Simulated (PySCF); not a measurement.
**NO (nitric oxide) at UM06-2X/aug-cc-pVDZ**

We compute a structure relaxation of NO (nitric oxide). Input form: a Python script.

The calculation is run with PySCF 2.14.0.

2 further runs of the same task are left out: 2 that didn't finish.

**Experimental background.**

From NIST CCCBDB, for the gas: dipole moment 0.15 D.

The runs below are set against these values where they give the same quantity.

## (1) Starting point

NO has 2 atoms, charge 0, and is taken as a doublet. As SMILES, `[N]=O`. The coordinates come from a PBE0-D4/def2-TZVP relaxation. The run starts from this shape.

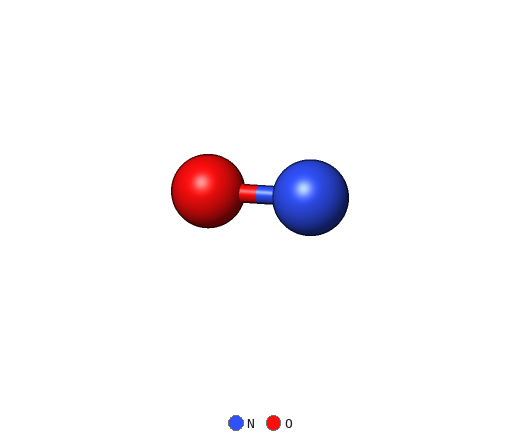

Viewed from a chosen angle; nitrogen blue, oxygen red.

## (2) A geometry optimisation at UM06-2X/aug-cc-pVDZ

The input, calc.py:

```python
from pyscf import gto, dft
from pyscf.geomopt.geometric_solver import kernel as optimise

mol = gto.Mole()
mol.atom = '''
N     -0.913909     0.334538    -0.461074
O      0.913909    -0.334538     0.461074
'''
mol.basis = 'aug-cc-pvdz'
mol.max_memory = 1860
mol.unit = 'bohr'
mol.verbose = 3
mol.spin = 1
mol.build()

calc0 = dft.UKS(mol, xc='m06-2x')
calc0.conv_tol = 1e-10
calc0.grids.level = 6
converged, mol_eq = optimise(calc0, maxsteps=60, convergence_set='GAU_TIGHT')
print('converged:', converged)
print(mol_eq.tostring())

calc0.reset(mol_eq)
mol = mol_eq
calc0.kernel()
if not calc0.converged:
    calc0 = calc0.newton().run(calc0.mo_coeff, calc0.mo_occ)
e_tot = calc0.e_tot
print('E = %.10f Eh' % e_tot)
```

The run is started by

```console
$ OMP_NUM_THREADS=1 python calc.py
```

Standard output:

```text
convergence_set           GAU_TIGHT
maxiter                   60
----------------------------------------------------------
Custom engine selected.
Bonds will be generated from interatomic distances less than 1.20 times sum of covalent radii
6 internal coordinates being used (instead of 6 Cartesians)
Internal coordinate system (atoms numbered from 1):
Distance 1-2
Translation-X 1-2
Translation-Y 1-2
Translation-Z 1-2
Rotation-A 1-2
Rotation-B 1-2
Rotation-C 1-2
> ===== Optimization Info: ====
> Job type: Energy minimization
> Maximum number of optimization cycles: 60
> Initial / maximum trust radius (Angstrom): 0.100 / 0.300
> Convergence Criteria:
> Will converge when all 5 criteria are reached:
>  |Delta-E| < 1.00e-06
>  RMS-Grad  < 1.00e-05
>  Max-Grad  < 1.50e-05
>  RMS-Disp  < 4.00e-05
>  Max-Disp  < 6.00e-05
> === End Optimization Info ===

Geometry optimization cycle 1
Cartesian coordinates (Angstrom)
 Atom        New coordinates             dX        dY        dZ
   N  -0.483620   0.177030  -0.243990    0.000000  0.000000  0.000000
   O   0.483620  -0.177030   0.243990    0.000000  0.000000 -0.000000

WARN: HOMO -0.1006950021289 >= LUMO -0.100695002128902

converged SCF energy = -129.866488730208  <S^2> = 0.75404793  2S+1 = 2.0040438
[... 6 lines left out ...]
Step    0 : Gradient = 9.331e-03/9.331e-03 (rms/max) Energy = -129.8664887302
[... 7 lines left out ...]
converged SCF energy = -129.866523106038  <S^2> = 0.75410651  2S+1 = 2.0041023
[... 14 lines left out ...]
converged SCF energy = -129.866523665291  <S^2> = 0.75411465  2S+1 = 2.0041104
[... 14 lines left out ...]
converged SCF energy = -129.866523668293  <S^2> = 0.7541152  2S+1 = 2.004111
[... 14 lines left out ...]
converged SCF energy = -129.866523711232  <S^2> = 0.75411695  2S+1 = 2.0041127
[... 14 lines left out ...]
converged SCF energy = -129.866523768295  <S^2> = 0.75412226  2S+1 = 2.004118
[... 15 lines left out ...]
converged SCF energy = -129.866523964369  <S^2> = 0.75412165  2S+1 = 2.0041174
[... 14 lines left out ...]
converged SCF energy = -129.866524219489  <S^2> = 0.75411831  2S+1 = 2.0041141
[... 14 lines left out ...]
converged SCF energy = -129.866524280222  <S^2> = 0.75411541  2S+1 = 2.0041112
[... 9 lines left out ...]
Geometry optimization cycle 10
Cartesian coordinates (Angstrom)
 Atom        New coordinates             dX        dY        dZ
   N  -0.463173   0.216262  -0.262244    0.000018  0.000027 -0.000016
   O   0.488451  -0.140927   0.262117    0.000003  0.000035  0.000016
converged SCF energy = -129.866524280532  <S^2> = 0.7541152  2S+1 = 2.004111
--------------- UKS_Scanner gradients ---------------
         x                y                z
0 N    -0.0000050230    -0.0000034989    -0.0000010051
1 O    -0.0000013526    -0.0000010665    -0.0000044680
----------------------------------------------
cycle 10: E = -129.866524281  dE = -3.1028e-10  norm(grad) = 7.83667e-06
Step    9 : Displace = 8.583e-08/8.583e-08 (rms/max) Trust = 2.236e-04 (+) Grad = 4.250e-07/4.250e-07 (rms/max) E (change) = -129.8665242805 (-3.103e-10) Quality = 77.512
Hessian Eigenvalues: 6.14016e-04 4.99973e-02 4.99991e-02 ... 5.00879e-02 5.06054e-02 1.22186e+00
Converged! =D

converged: True
N          -0.46317261        0.21626187       -0.26224442
O           0.48845077       -0.14092697        0.26211669

WARN: HOMO -0.101750476991968 >= LUMO -0.101750476991969

converged SCF energy = -129.866523911336  <S^2> = 0.75411577  2S+1 = 2.0041115
E = -129.8665239113 Eh
```

It took 1.9 min on 1 thread of Arm Neoverse V1, shared host; peak memory 0.52 GiB.

Steps, from the record of the run:

```tsv
step	energy from the first frame kept (eV)	largest force (eV/Å)
0	0.0000	0.4798
1	-0.0009	0.0601
2	-0.0010	0.0010
3	-0.0010	0.0007
4	-0.0010	0.0125
5	-0.0010	0.0502
6	-0.0010	0.0454
7	-0.0010	0.0200
8	-0.0010	0.0003
9	-0.0010	0.0003
```

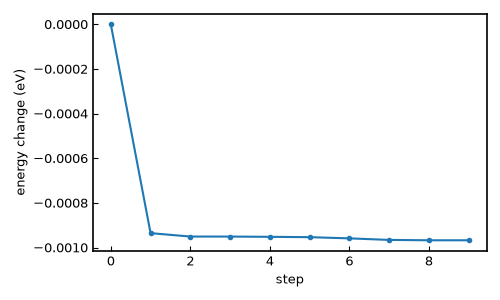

Energy along the run.

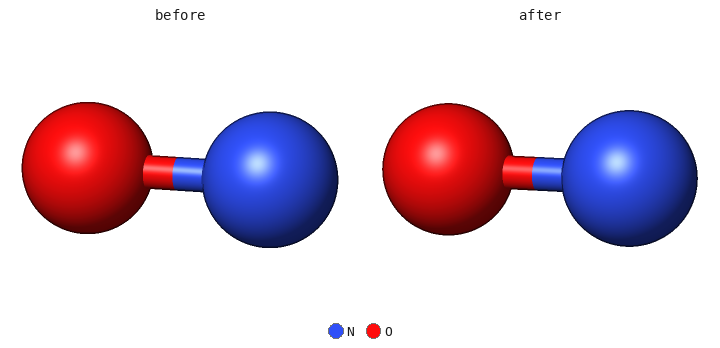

Before and after, at one scale.

After the run. Bond lengths: N1–O2 1.144 Å.

## (3) Summary of results

At UM06-2X/aug-cc-pVDZ:

```
                          quantity          value
           total energy at the end  -129.86652 Eh
                     dipole moment         0.12 D
HOMO energy (highest over α and β)       -7.86 eV
 LUMO energy (lowest over α and β)       -1.39 eV
                       bond length        1.144 Å
                              ⟨S²⟩          0.754
```

At the final geometry: Bond lengths: N1–O2 1.144 Å. The optimisation took 9 steps and changed the energy by -0.001 eV. The measured dipole moment is 0.15 D (NIST CCCBDB); the computed value is 0.03 D (21 %) too low.
